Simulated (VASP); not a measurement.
# Electronic density of states of Bi₂Se₃

Paraguanajuatite (Bi₂Se₃), trigonal, space group R3̄m (No. 166), a = 4.163 Å and c = 29.948 Å. Calculated in VASP with the r²SCAN functional (9 × 9 × 9 k-points). The cell was relaxed with r²SCAN. Zero is the top of the valence band.

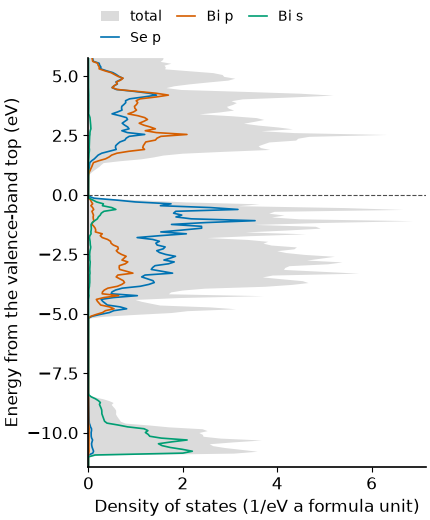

Between 0 and 0.76 eV the mesh has no states: that is the gap. From about −5.1 eV up to zero the filled states follow one another without a break and hold 18 electrons a formula unit; taken together they are mainly Se p (about 40 %). Below them, between −10.9 and −8.5 eV, lie states for 4 electrons: mostly Bi s (about 55 %), then Se s (20 %). The run's other 26 electrons a formula unit lie deeper. Gaps from r²SCAN tend to be too small. The curves by orbital and the shares of the total count only what lies inside spheres round the atoms; the rest lies between them. No spin–orbit coupling is included, which for Bi changes the states noticeably. Bi₂Se₃ is reported in other crystal structures too.

The run (VASP, SCF and DOS, r2SCAN, Bi2Se3, 5 atoms, k-mesh 9×9×9, cutoff 400 eV) took 21 min on 4 MPI ranks of Intel Xeon 6975P-C (Granite Rapids), shared host.
